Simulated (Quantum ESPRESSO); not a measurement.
# Angle-resolved view of monolayer BaBiClO2, part 7 of 11

How far below the vacuum do the levels of monolayer BaBiClO2 lie, and where along the normal do they sit?

Quantum ESPRESSO 7.5; DFT, PBEsol, plane waves, norm-conserving PseudoDojo pseudopotentials, scalar-relativistic (the session's first sound run).

So far. Step 2 (The crystal that the slab is cut from): The run ends at a pressure of -3.40 GPa, with forces up to 0.38 eV/Å.

## Step 10: With spin–orbit coupling

Level of this step: DFT, PBEsol, plane waves, norm-conserving PseudoDojo pseudopotentials, with spin-orbit coupling (Quantum ESPRESSO).

The bands are solved at chosen points on the fixed potential.

Input file bands.in:

```
&control
  calculation = 'bands'
  prefix = 'pes'
  outdir = './tmp'
  pseudo_dir = './pp'
  verbosity = 'high'
  tefield = .true.
  dipfield = .true.
/
&system
  ibrav = 0
  nat = 5
  ntyp = 4
  ecutwfc = 84.0
  ecutrho = 336.0
  occupations = 'smearing'
  nbnd = 60
  smearing = 'fd'
  degauss = 0.00147
  noncolin = .true.
  lspinorb = .true.
  edir = 3
  emaxpos = 0.98
  eopreg = 0.04
  eamp = 0.0
/
&electrons
  conv_thr = 5e-09
  mixing_beta = 0.3
  electron_maxstep = 120
  mixing_mode = 'local-TF'
  diago_full_acc = .true.
/
ATOMIC_SPECIES
Cl 35.4500 Cl.upf
Ba 137.3270 Ba.upf
O 15.9990 O.upf
Bi 208.9804 Bi.upf
CELL_PARAMETERS angstrom
 4.096523760 0.000000000 0.000000000
 0.000000000 4.096523760 0.000000000
 0.000000000 0.000000000 19.255402680
ATOMIC_POSITIONS crystal
Cl -0.000000010 -0.000000020 0.591042410
Ba 0.500000000 0.500000000 0.530421640
O 0.500000000 0.000000010 0.441551590
O 0.000000010 0.500000010 0.441551600
Bi 0.000000000 0.000000000 0.398331830
K_POINTS crystal
61
 0.50000000 0.50000000 0.00000000 1
 0.47500000 0.47500000 0.00000000 1
 0.45000000 0.45000000 0.00000000 1
 0.42500000 0.42500000 0.00000000 1
 0.40000000 0.40000000 0.00000000 1
 0.37500000 0.37500000 0.00000000 1
 ! [... 53 more points ...]
 0.50000000 0.47500000 0.00000000 1
 0.50000000 0.50000000 0.00000000 1
```

Launch:

```sh
$ OMP_NUM_THREADS=1 mpirun -n 8 pw.x -nk 8 -in bands.in > bands.out
```

Log:

```text
[banner, memory and clock lines left out]
Program PWSCF v.7.5 starts

          URL

     Presently no symmetry can be used with electric field

     Atomic positions and unit cell read from directory:
     ./tmp/pes.save/

     G-vector sticks info

     bravais-lattice index     =            0
     lattice parameter (alat)  =       7.7413  a.u.
     unit-cell volume          =    2180.6209 (a.u.)^3
     number of atoms/cell      =            5
     number of atomic types    =            4
     number of electrons       =        44.00
     number of Kohn-Sham states=           60
     kinetic-energy cutoff     =      84.0000  Ry
     charge density cutoff     =     336.0000  Ry
     Exchange-correlation= PBESOL
                           (   1   4  10   8   0   0   0)
     Non magnetic calculation with spin-orbit

     celldm(1)=   7.741308  celldm(2)=   0.000000  celldm(3)=   0.000000
     celldm(4)=   0.000000  celldm(5)=   0.000000  celldm(6)=   0.000000

     crystal axes: (cart. coord. in units of alat)
               a(1) = (   1.000000   0.000000   0.000000 )
               a(2) = (   0.000000   1.000000   0.000000 )
               a(3) = (   0.000000   0.000000   4.700425 )

     reciprocal axes: (cart. coord. in units 2 pi/alat)
               b(1) = (  1.000000  0.000000  0.000000 )
               b(2) = (  0.000000  1.000000  0.000000 )
               b(3) = (  0.000000  0.000000  0.212747 )

     PseudoPot. # 1 for Cl read from file:
     ./pp/Cl.upf
     Pseudo is Norm-conserving + core correction, Zval =  7.0
     Generated using ONCVPSP code by D. R. Hamann
     Using radial grid of 1028 points, 10 beta functions with:
                l(1) =   0
                l(2) =   0
                l(3) =   1
                l(4) =   1
                l(5) =   1
                l(6) =   1
                l(7) =   2
                l(8) =   2
                l(9) =   2
               l(10) =   2

     PseudoPot. # 2 for Ba read from file:
     ./pp/Ba.upf
     Pseudo is Norm-conserving + core correction, Zval = 10.0
     Generated using ONCVPSP code by D. R. Hamann
     Using radial grid of 1936 points, 10 beta functions with:
                l(1) =   0
                l(2) =   0
                l(3) =   1
                l(4) =   1
                l(5) =   1
                l(6) =   1
[...]
PseudoPot. # 3 for O  read from file:
     ./pp/O.upf
     Pseudo is Norm-conserving + core correction, Zval =  6.0
     Generated using ONCVPSP code by D. R. Hamann
     Using radial grid of  936 points,  8 beta functions with:
[...]
PseudoPot. # 4 for Bi read from file:
     ./pp/Bi.upf
     Pseudo is Norm-conserving + core correction, Zval = 15.0
     Generated using ONCVPSP code by D. R. Hamann
     Using radial grid of 1562 points, 10 beta functions with:
[...]
l(3) =   1
                l(4) =   1
                l(5) =   1
                l(6) =   1
                l(7) =   2
                l(8) =   2
                l(9) =   2
               l(10) =   2

     atomic species   valence    mass     pseudopotential
     Cl                7.00    35.45000     Cl( 1.00)
     Ba               10.00   137.32700     Ba( 1.00)
     O                 6.00    15.99900     O ( 1.00)
     Bi               15.00   208.98040     Bi( 1.00)

     No symmetry found

                                    s                        frac. trans.

      isym =  1     identity

 cryst.   s( 1) = (     1          0          0      )
                  (     0          1          0      )
                  (     0          0          1      )

 cart.    s( 1) = (  1.0000000  0.0000000  0.0000000 )
                  (  0.0000000  1.0000000  0.0000000 )
                  (  0.0000000  0.0000000  1.0000000 )

   Cartesian axes

     site n.     atom                  positions (alat units)
         1        Cl     tau(   1) = (  -0.0000000  -0.0000000   2.7781505  )
         2        Ba     tau(   2) = (   0.5000000   0.5000000   2.4932071  )
         3        O      tau(   3) = (   0.5000000   0.0000000   2.0754801  )
         4        O      tau(   4) = (   0.0000000   0.5000000   2.0754802  )
         5        Bi     tau(   5) = (   0.0000000   0.0000000   1.8723289  )

   Crystallographic axes

     site n.     atom                  positions (cryst. coord.)
         1        Cl     tau(   1) = ( -0.0000000 -0.0000000  0.5910424  )
         2        Ba     tau(   2) = (  0.5000000  0.5000000  0.5304216  )
         3        O      tau(   3) = (  0.5000000  0.0000000  0.4415516  )
         4        O      tau(   4) = (  0.0000000  0.5000000  0.4415516  )
         5        Bi     tau(   5) = (  0.0000000  0.0000000  0.3983318  )

     number of k points=    61  Fermi-Dirac smearing, width (Ry)=  0.0015
                       cart. coord. in units 2pi/alat
        k(    1) = (   0.5000000   0.5000000   0.0000000), wk =   0.0163934
        k(    2) = (   0.4750000   0.4750000   0.0000000), wk =   0.0163934
        k(    3) = (   0.4500000   0.4500000   0.0000000), wk =   0.0163934
        k(    4) = (   0.4250000   0.4250000   0.0000000), wk =   0.0163934
        k(    5) = (   0.4000000   0.4000000   0.0000000), wk =   0.0163934
        k(    6) = (   0.3750000   0.3750000   0.0000000), wk =   0.0163934
        k(    7) = (   0.3500000   0.3500000   0.0000000), wk =   0.0163934
        k(    8) = (   0.3250000   0.3250000   0.0000000), wk =   0.0163934
        k(    9) = (   0.3000000   0.3000000   0.0000000), wk =   0.0163934
        k(   10) = (   0.2750000   0.2750000   0.0000000), wk =   0.0163934
        k(   11) = (   0.2500000   0.2500000   0.0000000), wk =   0.0163934
        k(   12) = (   0.2250000   0.2250000   0.0000000), wk =   0.0163934
        k(   13) = (   0.2000000   0.2000000   0.0000000), wk =   0.0163934
        k(   14) = (   0.1750000   0.1750000   0.0000000), wk =   0.0163934
        k(   15) = (   0.1500000   0.1500000   0.0000000), wk =   0.0163934
        k(   16) = (   0.1250000   0.1250000   0.0000000), wk =   0.0163934
[...]
cryst. coord.
[...]
k(   54) = (   0.5000000   0.3250000   0.0000000), wk =   0.0163934
        k(   55) = (   0.5000000   0.3500000   0.0000000), wk =   0.0163934
        k(   56) = (   0.5000000   0.3750000   0.0000000), wk =   0.0163934
        k(   57) = (   0.5000000   0.4000000   0.0000000), wk =   0.0163934
        k(   58) = (   0.5000000   0.4250000   0.0000000), wk =   0.0163934
        k(   59) = (   0.5000000   0.4500000   0.0000000), wk =   0.0163934
        k(   60) = (   0.5000000   0.4750000   0.0000000), wk =   0.0163934
        k(   61) = (   0.5000000   0.5000000   0.0000000), wk =   0.0163934

     Dense  grid:   226865 G-vectors     FFT dimensions: (  45,  45, 216)

     Dynamical RAM for                 wfc:      51.91 MB

     Dynamical RAM for     wfc (w. buffer):      51.91 MB

     Dynamical RAM for           str. fact:      13.85 MB

     Dynamical RAM for           local pot:       0.00 MB

     Dynamical RAM for          nlocal pot:      64.89 MB

     Dynamical RAM for                qrad:      15.42 MB

     Dynamical RAM for          rho,v,vnew:      81.59 MB

     Dynamical RAM for           G-vectors:      14.71 MB

     Dynamical RAM for          h,s,v(r/c):       0.66 MB

     Dynamical RAM for          <psi|beta>:       0.27 MB

     Dynamical RAM for                 psi:     103.82 MB

     Dynamical RAM for                hpsi:     103.82 MB

     Dynamical RAM for      wfcinit/wfcrot:      77.95 MB

     The potential is recalculated from file :
     ./tmp/pes.save/charge-density

     Adding external electric field

     Computed dipole along edir(3) :
        Elec. dipole         -0.2671 Ry au,         -0.6789 Debye
        Ion. dipole          -0.2694 Ry au,         -0.6848 Debye
        Dipole               -0.4055 Ry au,         -1.0307 Debye
        Dipole field         -0.0023 Ry au,

        Potential amp.        0.1633 Ry
        Total length         34.9319 bohr

     Starting wfcs are   52 randomized atomic wfcs +    8 random wfcs

     Band Structure Calculation
     Davidson diagonalization with overlap

     Computing kpt #:     1  of     8 on this pool

     Computing kpt #:     2  of     8 on this pool

     Computing kpt #:     3  of     8 on this pool

     Computing kpt #:     4  of     8 on this pool

     Computing kpt #:     5  of     8 on this pool

     Computing kpt #:     6  of     8 on this pool

     Computing kpt #:     7  of     8 on this pool
     c_bands:  1 eigenvalues not converged

     Computing kpt #:     8  of     8 on this pool

     ethr =  1.14E-11,  avg # of iterations = 73.0

     End of band structure calculation

          k = 0.5000 0.5000 0.0000 ( 28280 PWs)   bands (ev):

   -26.0657 -26.0657 -24.7233 -24.7233 -24.6048 -24.6048 -21.7915 -21.7915
   -21.7616 -21.7616 -21.5954 -21.5954 -17.5560 -17.5560 -17.4752 -17.4752
   -14.5749 -14.5749 -12.9080 -12.9080 -11.7402 -11.7402 -11.1283 -11.1283
   -10.9777 -10.9777  -3.8600  -3.8600  -3.4338  -3.4338  -3.4059  -3.4059
    -3.3376  -3.3376  -2.9020  -2.9020  -2.8482  -2.8482  -2.4276  -2.4276
    -2.2037  -2.2037  -1.2975  -1.2975   2.1876   2.1876   3.1999   3.1999
     4.3487   4.3487   5.5567   5.5567   5.6365   5.6365   5.9822   5.9822
     6.5983   6.5983   6.7028   6.7028

          k = 0.4750 0.4750 0.0000 ( 28300 PWs)   bands (ev):

   -26.0666 -26.0665 -24.7249 -24.7217 -24.6075 -24.6026 -21.7997 -21.7855
   -21.7645 -21.7567 -21.5972 -21.5953 -17.5592 -17.5574 -17.4804 -17.4724
   -14.5791 -14.5790 -12.9235 -12.8844 -11.7256 -11.7193 -11.1251 -11.1241
   -10.9946 -10.9481  -4.0072  -3.7507  -3.5793  -3.4483  -3.3810  -3.3727
    -3.2971  -3.2345  -2.9278  -2.8976  -2.8752  -2.8469  -2.4373  -2.3872
    -2.2163  -2.2112  -1.3061  -1.3047   2.1136   2.2649   3.1990   3.2042
     4.3093   4.3236   5.5293   5.5456   5.6429   5.6538   5.9463   5.9732
     6.5482   6.6573   6.7080   6.7149

          k = 0.4500 0.4500 0.0000 ( 28314 PWs)   bands (ev):

   -26.0689 -26.0687 -24.7263 -24.7200 -24.6108 -24.6011 -21.8087 -21.7846
   -21.7626 -21.7511 -21.6006 -21.5966 -17.5761 -17.5676 -17.4832 -17.4624
[...]
6.4909   6.6601   6.7150   6.7313

          k = 0.4250 0.4250 0.0000 ( 28336 PWs)   bands (ev):

[...]
6.3676   6.4304   6.7350   6.7478

          k = 0.4000 0.4000 0.0000 ( 28314 PWs)   bands (ev):

[...]
6.2263   6.2545   6.7288   6.7700

          k = 0.3750 0.3750 0.0000 ( 28314 PWs)   bands (ev):

[...]
6.2423   6.2757   6.6913   6.7032

          k = 0.3500 0.3500 0.0000 ( 28332 PWs)   bands (ev):

[...]
6.2951   6.4021   6.5595   6.6614

          k = 0.3250 0.3250 0.0000 ( 28326 PWs)   bands (ev):

[...]
6.2853   6.4184   6.4255   6.4598

          k = 0.3000 0.3000 0.0000 ( 28306 PWs)   bands (ev):

[...]
6.1087   6.1545   6.2123   6.3274

          k = 0.2750 0.2750 0.0000 ( 28286 PWs)   bands (ev):

[...]
5.8454   5.8568   5.9825   6.1167

          k = 0.2500 0.2500 0.0000 ( 28300 PWs)   bands (ev):

[...]
5.5716   5.5885   5.7988   5.9135

          k = 0.2250 0.2250 0.0000 ( 28324 PWs)   bands (ev):

[...]
5.4569   5.4894   5.6408   5.7314

          k = 0.2000 0.2000 0.0000 ( 28342 PWs)   bands (ev):

[...]
5.3521   5.3859   5.5084   5.5762

          k = 0.1750 0.1750 0.0000 ( 28358 PWs)   bands (ev):

[...]
5.2590   5.2827   5.4070   5.4545

          k = 0.1500 0.1500 0.0000 ( 28350 PWs)   bands (ev):

[...]
5.1916   5.1923   5.3429   5.3723

          k = 0.1250 0.1250 0.0000 ( 28352 PWs)   bands (ev):

[...]
5.1521   5.1605   5.3157   5.3300

[...]
k = 0.5000 0.3250 0.0000 ( 28342 PWs)   bands (ev):

[...]
6.1355   6.2572   6.6481   6.6583

          k = 0.5000 0.3500 0.0000 ( 28330 PWs)   bands (ev):

[...]
6.2637   6.3970   6.6384   6.6420

          k = 0.5000 0.3750 0.0000 ( 28320 PWs)   bands (ev):

[...]
6.3860   6.5442   6.6232   6.6317

          k = 0.5000 0.4000 0.0000 ( 28344 PWs)   bands (ev):

[...]
6.4788   6.6253   6.6407   6.7066

          k = 0.5000 0.4250 0.0000 ( 28336 PWs)   bands (ev):

[...]
6.5215   6.6372   6.6837   6.8067

          k = 0.5000 0.4500 0.0000 ( 28284 PWs)   bands (ev):

[...]
6.5410   6.6468   6.7012   6.7604

          k = 0.5000 0.4750 0.0000 ( 28280 PWs)   bands (ev):

[...]
4.3288   4.3367   5.5426   5.5529   5.6412   5.6415   5.9614   5.9801
     6.5628   6.6371   6.7022   6.7155

          k = 0.5000 0.5000 0.0000 ( 28280 PWs)   bands (ev):

   -26.0657 -26.0657 -24.7233 -24.7233 -24.6048 -24.6048 -21.7915 -21.7915
   -21.7616 -21.7616 -21.5954 -21.5954 -17.5560 -17.5560 -17.4752 -17.4752
   -14.5749 -14.5749 -12.9080 -12.9080 -11.7402 -11.7402 -11.1283 -11.1283
   -10.9777 -10.9777  -3.8600  -3.8600  -3.4338  -3.4338  -3.4059  -3.4059
    -3.3376  -3.3376  -2.9020  -2.9020  -2.8482  -2.8482  -2.4276  -2.4276
    -2.2037  -2.2037  -1.2975  -1.2975   2.1876   2.1876   3.1999   3.1999
     4.3487   4.3487   5.5567   5.5567   5.6365   5.6365   5.9822   5.9822
     6.5983   6.5983   6.7028   6.7028

     XML data file, pseudopotentials, collected wavefunctions

                                        0.00s GPU  (     693 calls)
```

Wall time 12 min (8 MPI ranks of Arm Neoverse V1, shared host).

This step gave:

```yaml
gap_on_the_path: 1.135 eV
least_direct_gap_on_the_path: 1.503 eV
valence_top_on_path: -1.00e-4 eV
```

The electronic bands at the labelled points (eV, zero at the valence-band maximum; v1 is the highest filled band, c1 the lowest empty one):

```csv
point,v4,v3,v2,v1,c1,c2
M,-0.91,-0.91,0.00,0.00,3.48,3.48
Γ,-0.56,-0.56,-0.52,-0.52,1.20,1.20
X,-0.83,-0.83,-0.21,-0.21,3.24,3.24
M,-0.91,-0.91,0.00,0.00,3.48,3.48
```

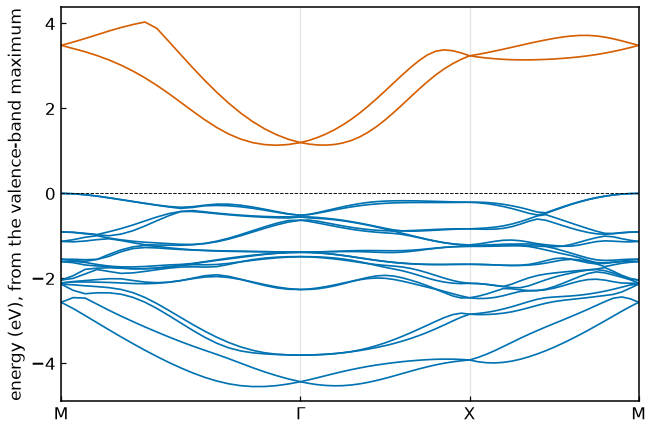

Electronic bands along the path; lines of filled and empty bands in two colours.

On this path the gap is indirect, 1.13 eV, with the valence top at M and the conduction bottom between M and Γ. The least direct gap is 1.50 eV.

[end of part 7 of 11]

[Logs are printed without paths, hosts, clocks, repeated set-up lines and the standing remarks that a program may print on its own settings, such as how far it seeks lower states.]

[Hosts, paths, dates, database ids (printed as entryN), source tags and the programs' standing remarks are cut or masked in the printed files.]

[Maps of the electrostatic potential energy from the unnamed code leave out the sawtooth potential of an applied field or a dipole correction, so their vacuum need not be flat; work functions include it.]
